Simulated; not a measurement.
# CSO: band edges and thermopower

CSO in the trigonal space group R3m; a = 6.499 Å and c = 5.983 Å. Bands from the unnamed code (PBEsol, 18 × 18 × 18 k-points) were interpolated to a fine mesh. Transport follows from them with one relaxation time τ for all states and with bands that stay as they are when carriers are added. The cell was relaxed with the same functional.

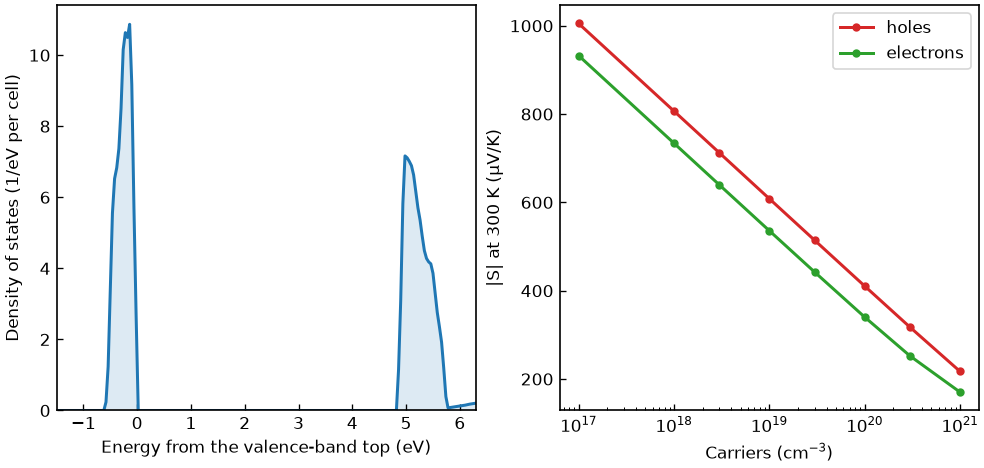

The computed gap is 4.84 eV; gaps from PBEsol are as a rule too small. Within 0.3 eV of the edges of the gap the cell has 2.6 states below and 1.7 above, both spins counted. Where an edge holds more states, the same number of carriers leaves the Fermi level further out of the band, so |S| is larger for holes: 411 against 340 µV/K for electrons at 10²⁰ cm⁻³. A crystal with so wide a gap can hardly be doped like this; the curves show what its bands alone would give. The structure is taken as given: this run doesn't tell whether it is the form that the compound takes at room conditions.

Measured cost of this study's runs, whether or not they are used above (unnamed code, PBEsol, CSO, 3 atoms, k-mesh 6×6×6, cutoff 420 eV), all on 2 threads of Arm Neoverse V2, shared host:

| run | dense mesh | runs | wall time |
| --- | --- | --- | --- |
| SCF | – | 1 | 1.4 s |
| cell relaxation | – | 3 | 6.2 to 19 s each |
| SCF, dense-mesh levels and bands, from a saved state | 18×18×18 | 1 | 20 s |
| SCF and states at listed k-points, from a saved state | – | 3 | 2.3 to 6.8 s each |
